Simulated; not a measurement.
Run report: La4ScCo5Si15, single-point calculation

- system: La4ScCo5Si15 (25 atoms in the cell)
- method: DFT, PBEsol, plane waves, PAW, no spin polarisation

The structure derives from a Materials Project entry.

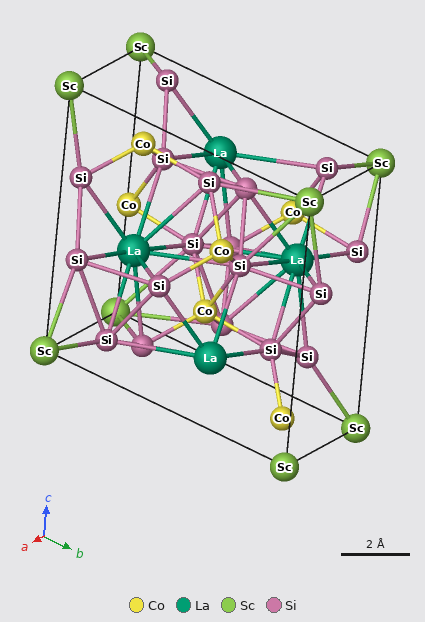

Figure 1. The structure (ball-and-stick view of the cell of the calculation, seen slightly off an axis). An atom can appear more than once, as a periodic image.

The input
```yaml
crystal:
  lattice:
    - [-6.1496754101, -2.0499178919, -4.7568901695]
    - [2.0498506879, -6.1497354338, 4.7569352938]
    - [-2.0499600764, 6.1497375759, 4.7569850165]
  atoms:
    - { symbol: Co, position: [0.3961035022, 0.4580705973, 0.2588141696] }
    - { symbol: Co, position: [0.1998283542, 0.061720821, 0.4588894595] }
    - { symbol: Co, position: [-0.0002354859, 0.6638507429, 0.6646532204] }
    - { symbol: Co, position: [0.6034010782, 0.8616491007, 0.0625208414] }
    - { symbol: Co, position: [0.7997000479, 0.257999241, 0.8624691994] }
    - { symbol: La, position: [0.7987530726, 0.6047494298, 0.2062093362] }
    - { symbol: La, position: [0.6003962265, 0.2053912048, 0.4072193464] }
    - { symbol: La, position: [0.3991042949, 0.8057389695, 0.6055434859] }
    - { symbol: Sc, position: [-0.0002021433, -0.004889857, -0.0041125678] }
    - { symbol: La, position: [0.2007807334, 0.4063962725, 0.8065669175] }
    - { symbol: Si, position: [0.3909577688, 0.2195154234, 0.0240370978] }
    - { symbol: Si, position: [0.1960448707, 0.8283194449, 0.220311104] }
    - { symbol: Si, position: [-0.0002414291, 0.4285595703, 0.4293841712] }
    - { symbol: Si, position: [0.6086041027, 0.6320347667, 0.8291341828] }
    - { symbol: Si, position: [0.8034617302, 0.023200926, 0.6328357084] }
    - { symbol: Si, position: [0.4997490762, 0.7618106298, 0.2626179167] }
    - { symbol: Si, position: [0.2886426635, 0.3544826514, 0.4505602885] }
    - { symbol: Si, position: [0.0973322619, 0.9616201227, 0.6616752781] }
    - { symbol: Si, position: [0.71077917, 0.1608576037, 0.0663741875] }
    - { symbol: Si, position: [0.9021853082, 0.5632762894, 0.8648458857] }
    - { symbol: Si, position: [0.6989991648, 0.6608614443, 0.5640856166] }
    - { symbol: Si, position: [0.4997574171, 0.2618030364, 0.7626341471] }
    - { symbol: Si, position: [0.3005031262, 0.8640316274, 0.9624286521] }
    - { symbol: Si, position: [0.9044681042, 0.0655749584, 0.355298068] }
    - { symbol: Si, position: [0.0950302687, 0.449789492, 0.1616722358] }
basis:
  ecutwfc: 420
kpoints:
  mp_grid: { grid: [4, 4, 4] }
hamiltonian:
  xc: pbesol
scf:
  occupations: { method: gaussian, width: 0.05 }
  convergence: { dr2_threshold: 1.0e-05 }
output:
  forces: true
  eigenvalues: true
  stress: true
```

Run on 8 threads of Arm Neoverse V2, 24 GiB of memory available, shared host.

Launched with:
```bash
dft run input.yaml --threads 8 --pin off --max-ram 14336MiB --backend cpu --events-out ev --progress --plain --runs-dir out
```

Log
```
Warning: scf.convergence.dr2_threshold = 1e-5 eV is looser than this run's default, which is 1e-7 eV or tighter. The error in the forces grows as the threshold's square root, so leave the key out unless less accurate forces are enough
Warning: output.stress: scf.convergence.dr2_threshold = 1e-5 eV is looser than the 2.5e-9 eV advised for a printed stress (1e-10 eV for each atom of the cell: 25). What an SCF threshold leaves in a stress goes as its square root, and in the free energy as the threshold itself, and one threshold admits the most on a small cell: of the crystals measured, under no hybrid functional and no lock of the moments, on runs that ended without the residual-converged pass, on stresses that held no estimate of that error, the worst erred by over 100 MPa in a component at 1e-7 eV an atom and by under 5 at 1e-10. Set scf.convergence.dr2_threshold to 2.5e-9 eV or tighter. The threshold is an SCF's pass mark: one that does not reach it within its budget of iterations ends unconverged, or closes short of it on a stop that the run arms, and scf.convergence.dr2_threshold's page says what that costs each kind of run
Engine: dft, aarch64-unknown-linux-gnu
Pseudopotentials: kind: paw
Pseudopotential: Co, paw, valence charge 17, recommended cutoff 420 eV (normal), Co.paw
Pseudopotential: La, paw, valence charge 11, recommended cutoff 420 eV (normal), La.paw
Pseudopotential: Sc, paw, valence charge 11, recommended cutoff 420 eV (normal), Sc.paw
Pseudopotential: Si, paw, valence charge 4, recommended cutoff 420 eV (normal), Si.paw
Functional definition: PBEsol
  exchange = pbesol_x
  correlation = pbesol_c
Crystal: 25 atoms, lattice volume = 399.788 Å³
Basis set: ecut = 420 eV, 7875 PW (Γ), exchange–correlation on 108×108×108 points (8 copies of the dense FFT grid, shifted against one another)
Bands: 125, of which v1, the nominal top of the filled ones, is band 100 counted from 1 (99 counted from 0)
Symmetry: 1 space group operations
Space group: P1 (ITA 1), of the structure as read, at distance tolerance 7.4e-5 Å
k-points: 36 of 64 (time reversal used)
Non-local potential: Co, projectors of the file, l = 0: 3, l = 1: 2, l = 2: 3, l = 3: 1
Non-local potential: La, projectors of the file, l = 0: 3, l = 1: 2, l = 2: 2, l = 3: 3
Non-local potential: Sc, projectors of the file, l = 0: 3, l = 1: 2, l = 2: 3, l = 3: 1
Non-local potential: Si, projectors of the file, l = 0: 2, l = 1: 2, l = 2: 2
PAW form: soft (Blöchl's): semilocal exchange-correlation on the pseudo side does not see the compensation charge
PAW frozen core: Co, regenerated for the run's functional, and the local potential with it (the file was generated under x = pbe(κ = 0.804, μ = 0.2195149727645171), c = pbe(β = 0.06672455060314922))
PAW frozen core: La, regenerated for the run's functional, and the local potential with it (the file was generated under x = pbe(κ = 0.804, μ = 0.2195149727645171), c = pbe(β = 0.06672455060314922))
PAW frozen core: Sc, regenerated for the run's functional, and the local potential with it (the file was generated under x = pbe(κ = 0.804, μ = 0.2195149727645171), c = pbe(β = 0.06672455060314922))
PAW frozen core: Si, regenerated for the run's functional, and the local potential with it (the file was generated under x = pbe(κ = 0.804, μ = 0.2195149727645171), c = pbe(β = 0.06672455060314922))
PAW one-centre angular grid: Co, 590 points (default); XC on 64 Gauss nodes
PAW one-centre angular grid: La, 590 points (default); XC on 64 Gauss nodes
PAW one-centre angular grid: Sc, 590 points (default); XC on 64 Gauss nodes
PAW one-centre angular grid: Si, 110 points (default); XC on 64 Gauss nodes
Initial density: superposition of atomic densities (neutral atoms: chi_scale 0, normalization atom), corrected by the library's trained network
Initial wavefunctions: pseudopotential atomic-orbital guess
Functional: x = pbesol(κ = 0.804, μ = 0.12345679012345678), c = pbesol(β = 0.046)
SCF iter   1: F=—  HF=-61562.286470 eV  |F-HF|=—  |Δ(HF+E_count)|=         —  Δρ=8.80e-3  dr2=2.32e-1  ethr=1.77e-3  ⟨swp⟩=8.1  Hψ=20523  notcnv=0  defer=142
preconditioner: auto → Kerker (q_TF=auto, 2.431 Å⁻¹)  [metal: Δε(μ)=0.018 eV  Ē_g=7.683 eV  σ=0.050 eV  W_gap=0.20  n_scr=86 (ndim 8)  ℏωp=22.3 eV  f_vac=0.000  D(μ)=11.68/eV (n_scr^D=78)]
SCF iter   2: F=—  HF=-61562.262101 eV  |F-HF|=—  |Δ(HF+E_count)|=   2.44e-2  Δρ=3.09e-3  dr2=3.90e-2  ethr=1.16e-4  ⟨swp⟩=2.2  Hψ=8813  notcnv=0  defer=622
SCF iter   3: F=—  HF=-61562.257316 eV  |F-HF|=—  |Δ(HF+E_count)|=   4.78e-3  Δρ=8.91e-4  dr2=5.12e-3  ethr=1.95e-5  ⟨swp⟩=2.0  Hψ=6793  notcnv=0  defer=622
SCF iter   4: F=—  HF=-61562.256650 eV  |F-HF|=—  |Δ(HF+E_count)|=   6.67e-4  Δρ=4.13e-4  dr2=6.05e-4  ethr=2.56e-6  ⟨swp⟩=2.0  Hψ=5176  notcnv=0  defer=622
SCF iter   5: F=—  HF=-61562.256551 eV  |F-HF|=—  |Δ(HF+E_count)|=   9.82e-5  Δρ=1.39e-4  dr2=7.75e-5  ethr=3.03e-7  ⟨swp⟩=2.0  Hψ=7466  notcnv=0  defer=622
SCF iter   6: F=-61562.256540 eV  HF=-61562.256544 eV  |F-HF|=3.67e-6  |Δ(HF+E_count)|=   7.62e-6  Δρ=3.43e-5  dr2=6.17e-6  ethr=5.00e-9  ⟨swp⟩=16.0  Hψ=26108  notcnv=0
SCF 1 converged in 6 iterations: F = -61562.256540 eV  dr2 = 6.17e-6
  greatest PAW one-centre occupation: 1.000 electrons in one spin orbital (limit 2), on the Co atom at site 0 (counted from 0), in its partial waves of l = 1
```

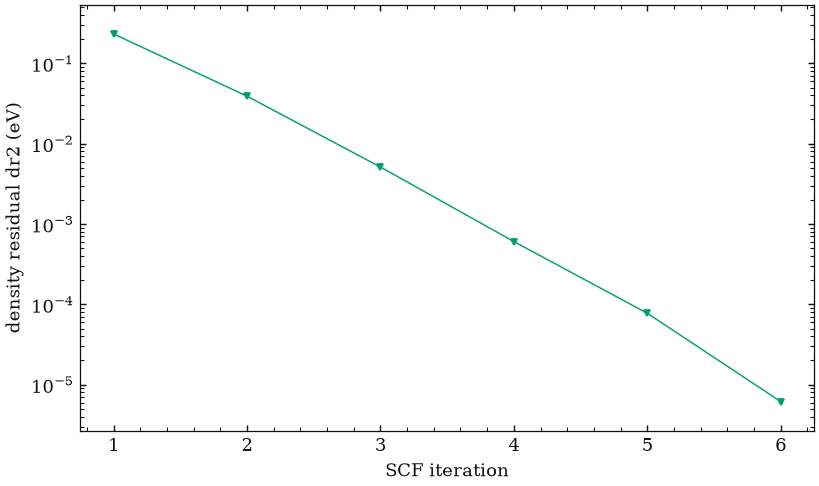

Figure 2. Convergence of the self-consistent field: density residual dr2 against the SCF iteration. The residual falls at every step.

```
SCF converged after 6 iterations
Free energy (F): -61562.256540 eV
Harris-Foulkes:  -61562.256544 eV  (|F-HF|=3.67e-6)
Internal energy: -61562.242723 eV  (E = F + TS)
E sigma→0 (E₀):  -61562.249631 eV
Entropy (-TS):   -0.013818 eV (-0.553 meV/atom)
Fermi energy:    12.806697 eV
--- Per-component energies (eV) ---
  E_band       = -1507.688790
  E_kinetic    = 3970.707650
  E_local      = -23828.093590  (includes V_loc(G=0)·N_el)
  E_nonlocal   = 3131.620618
  E_hartree    = 10282.372060
  E_xc         = -2300.113383
  E_vxc        = -2487.732190  (∫ρ·V_xc dr)
  E_paw        = -37147.436545  (= ΣΔE_a)
  E_vpaw       = -2859.242257  (= ΣTr[D̂ρ^β])
  E_aug_tail   = 0.000353  (compensation charges beyond the density's cutoff)
  E_ewald      = -15673.522454
  E_core_change = 2.222569  (= ΣΔE_core)
  E_smearing   = -0.013818  (= −TS)
  E_closure    = 0.000000  (closes the sum)
  Σ components = -61562.256540   (vs F -61562.256540, Δ=0.00e0)
--- Forces (eV/Å), atoms counted from 1 ---
  atom   1  Co     0.00040518    -0.00082481    -0.00020079
  atom   2  Co    -0.00016431    -0.00059061    -0.00024033
  atom   3  Co     0.00021711     0.00067562    -0.00106151
  atom   4  Co    -0.00049978     0.00065765     0.00003212
  atom   5  Co     0.00120206     0.00047937     0.00025560
  atom   6  La    -0.00002229    -0.00047485    -0.00166561
  atom   7  La    -0.00008943    -0.00024349    -0.00172938
  atom   8  La    -0.00059672     0.00021746    -0.00106805
  atom   9  Sc     0.00050162     0.00067087     0.00109903
  atom  10  La     0.00069142     0.00017839    -0.00135373
  atom  11  Si     0.00105686     0.00086084     0.00043884
  atom  12  Si     0.00076954    -0.00061453     0.00092631
  atom  13  Si     0.00066636    -0.00022247     0.00104747
  atom  14  Si    -0.00011936    -0.00080047     0.00134163
  atom  15  Si    -0.00096484     0.00034998     0.00113900
  atom  16  Si     0.00002917    -0.00034080     0.00053892
  atom  17  Si    -0.00102857    -0.00041596     0.00000267
  atom  18  Si     0.00001238    -0.00088768     0.00008465
  atom  19  Si    -0.00030583     0.00064090    -0.00105739
  atom  20  Si    -0.00046278     0.00073726     0.00063466
  atom  21  Si     0.00048867     0.00062730     0.00043114
  atom  22  Si    -0.00014642    -0.00021360     0.00047721
  atom  23  Si    -0.00107125    -0.00059799     0.00015815
  atom  24  Si    -0.00110778     0.00054089    -0.00007026
  atom  25  Si     0.00053863    -0.00040856    -0.00060602
  max |Σ_I F_I| component: 4.46e-4 eV/Å
--- Stress (GPa, compression-positive) ---
       -0.009162      -0.000172       0.001178
       -0.000173      -0.009483      -0.000369
        0.001178      -0.000369       0.000565
  P = ⅓ Tr σ = -0.0060 GPa (-0.060 kbar)
--- Band table (eV; the first three rows and the last of 36) ---
  k-point 0: bands = ["-81.7283", "-81.7283", "-81.7282", "-81.7282", "-81.7240", "-45.2256", "-45.2253", "-45.2253", "-45.2252", "-45.1797", "-45.1797", "-45.1635", "-45.1632", "-45.1632", "-45.1632", "-45.1523", "-45.1369", "-45.1368", "-45.1368", "-45.1368", "-37.0312", "-19.1343", "-19.1014", "-19.1011", "-19.1011", "-15.7531", "-15.7480", "-15.7480", "-3.4570", "-3.4146", "-3.2927", "-3.2927", "-3.2689", "-3.2528", "-3.2445", "-3.2445", "-3.0497", "-3.0331", "-2.9315", "-2.9315", "0.7854", "2.4446", "2.9566", "2.9567", "3.1454", "4.2711", "4.2711", "4.4244", "4.5618", "5.8714", "5.9875", "5.9875", "6.1026", "6.4068", "7.5444", "7.9418", "8.1177", "8.1177", "8.2751", "8.2751", "8.3612", "8.7043", "8.8222", "9.0120", "9.0120", "9.0406", "9.2142", "9.4099", "9.4496", "9.4497", "9.8442", "9.8710", "9.9045", "9.9045", "10.0108", "10.2737", "10.2737", "10.3553", "10.4613", "10.7431", "10.7571", "10.7571", "10.7975", "10.8603", "10.9319", "11.2318", "11.2742", "11.2742", "11.3454", "11.5975", "11.5975", "11.7705", "11.8004", "11.8004", "11.8280", "11.8775", "11.8775", "11.9374", "11.9607", "12.8946", "12.8946", "13.5522", "13.7227", "13.8728", "13.8728", "13.8788", "13.9054", "14.1834", "14.3464", "14.3464", "14.3488", "14.4528", "14.5401", "14.5838", "14.5838", "14.7598", "14.9467", "15.0257", "15.0813", "15.0813", "15.1641", "15.1642", "15.3896", "15.5044", "15.6046"]
  k-point 1: bands = ["-81.7283", "-81.7283", "-81.7282", "-81.7282", "-81.7240", "-45.2256", "-45.2253", "-45.2253", "-45.2251", "-45.1797", "-45.1797", "-45.1634", "-45.1633", "-45.1632", "-45.1631", "-45.1523", "-45.1369", "-45.1368", "-45.1368", "-45.1368", "-37.0312", "-19.1313", "-19.1102", "-19.1013", "-19.0949", "-15.7531", "-15.7480", "-15.7480", "-3.4689", "-3.4141", "-3.3433", "-3.2827", "-3.2767", "-3.2525", "-3.2123", "-3.1959", "-3.0850", "-3.0482", "-2.9362", "-2.9172", "1.0556", "2.2592", "2.7999", "2.9171", "3.2462", "3.9202", "4.1345", "4.8813", "4.9582", "5.4281", "5.9014", "5.9677", "6.0817", "6.5696", "6.9130", "7.7786", "8.0078", "8.0910", "8.2125", "8.4825", "8.6253", "8.6958", "8.8034", "9.0450", "9.2125", "9.2437", "9.2961", "9.4722", "9.5676", "9.6159", "9.7208", "9.8736", "9.9115", "9.9968", "10.2658", "10.4577", "10.5018", "10.5595", "10.6182", "10.7103", "10.7859", "10.7973", "10.8171", "10.8477", "10.9718", "11.0636", "11.1676", "11.2718", "11.3702", "11.3860", "11.4716", "11.4989", "11.5513", "11.5984", "11.7915", "11.9109", "11.9583", "12.2737", "12.5314", "12.6709", "12.8334", "13.1225", "13.2140", "13.5416", "13.7534", "13.8890", "13.9564", "14.0525", "14.1076", "14.3371", "14.5040", "14.5166", "14.6271", "14.8005", "14.9105", "14.9464", "15.0100", "15.1021", "15.1685", "15.2156", "15.3126", "15.3612", "15.4540", "15.4939", "15.5214"]
  k-point 2: bands = ["-81.7283", "-81.7283", "-81.7282", "-81.7282", "-81.7240", "-45.2255", "-45.2254", "-45.2253", "-45.2251", "-45.1797", "-45.1797", "-45.1634", "-45.1633", "-45.1632", "-45.1631", "-45.1523", "-45.1369", "-45.1368", "-45.1368", "-45.1368", "-37.0312", "-19.1266", "-19.1170", "-19.1016", "-19.0927", "-15.7531", "-15.7480", "-15.7480", "-3.4884", "-3.3913", "-3.3700", "-3.3081", "-3.2729", "-3.2249", "-3.2015", "-3.1693", "-3.1162", "-3.0661", "-2.9360", "-2.9062", "1.6299", "1.7428", "2.7210", "2.8742", "3.2106", "3.7744", "4.5279", "4.6895", "5.3579", "5.4548", "5.5740", "5.6024", "6.1922", "6.3142", "7.0274", "7.6741", "7.7632", "8.1473", "8.2721", "8.3173", "8.7215", "8.8749", "9.0528", "9.1478", "9.1974", "9.3077", "9.3887", "9.4150", "9.4982", "9.6779", "9.7688", "9.8548", "9.9619", "10.3751", "10.4177", "10.5743", "10.6544", "10.6822", "10.7457", "10.8104", "10.8257", "10.8756", "10.8901", "10.9267", "10.9618", "11.0059", "11.0679", "11.0795", "11.2246", "11.2646", "11.3750", "11.4119", "11.5490", "11.7111", "11.7451", "11.7940", "11.8548", "12.4066", "12.5938", "12.6728", "12.7600", "12.8607", "12.8751", "13.6723", "13.7121", "13.8719", "13.9124", "14.0910", "14.1682", "14.3761", "14.6423", "14.6927", "14.7198", "14.7689", "14.8994", "14.9608", "15.0214", "15.0409", "15.1205", "15.2200", "15.2732", "15.3586", "15.3753", "15.4681", "15.4945"]
  k-point 35: bands = ["-81.7283", "-81.7282", "-81.7282", "-81.7282", "-81.7240", "-45.2256", "-45.2253", "-45.2253", "-45.2252", "-45.1797", "-45.1797", "-45.1634", "-45.1632", "-45.1632", "-45.1632", "-45.1523", "-45.1369", "-45.1368", "-45.1368", "-45.1368", "-37.0312", "-19.1311", "-19.1025", "-19.1021", "-19.1021", "-15.7531", "-15.7480", "-15.7480", "-3.5083", "-3.4697", "-3.4221", "-3.2791", "-3.2791", "-3.1871", "-3.1804", "-3.1804", "-3.0424", "-3.0257", "-2.9435", "-2.9435", "1.9036", "2.3583", "2.5386", "2.5388", "2.8368", "4.3092", "4.3824", "4.3825", "4.4739", "4.5280", "6.3775", "6.3776", "6.3956", "6.4098", "7.0360", "7.9901", "8.0135", "8.0160", "8.0161", "8.6449", "8.6449", "8.7488", "9.0010", "9.0011", "9.0889", "9.2144", "9.2998", "9.2998", "9.4472", "9.4558", "9.9601", "10.0609", "10.0609", "10.0964", "10.2162", "10.3993", "10.3993", "10.5086", "10.8191", "10.8193", "10.8193", "10.8926", "10.9422", "11.0020", "11.0021", "11.1227", "11.1385", "11.1385", "11.2131", "11.2884", "11.4557", "11.4557", "11.4645", "11.4882", "11.6438", "11.7267", "11.7267", "11.7669", "12.4374", "13.3705", "13.3705", "13.7498", "13.8308", "13.9108", "13.9109", "14.0139", "14.3067", "14.3632", "14.5925", "14.6349", "14.6349", "14.7337", "14.7879", "14.7879", "14.8258", "14.8912", "14.9917", "15.1012", "15.1725", "15.2089", "15.2089", "15.2469", "15.3428", "15.3654", "15.3654"]
```

Key numbers

| quantity | value |
| --- | --- |
| outcome | converged |
| electrons treated | 200 |
| free energy | −61562.2565 eV |
| Fermi energy | 12.807 eV |
| gap on the k-point mesh | none (metallic) |
| largest force (length of the vector) | 0.002 eV/Å |
| wall time | 31 s (CPU time 4 min) |
| peak memory | 3 GiB |

Remarks

Settings chosen away from the usual ones: scf.convergence.dr2_threshold set to 1e-05. These settings are looser than, or depart from, a standard set-up, so the numbers are not reference values for this system. Warnings of the run: the SCF threshold is loose for the printed forces; the SCF threshold is looser than advised for the printed stress. The run has no spin polarisation, so a magnetic state may lie lower.
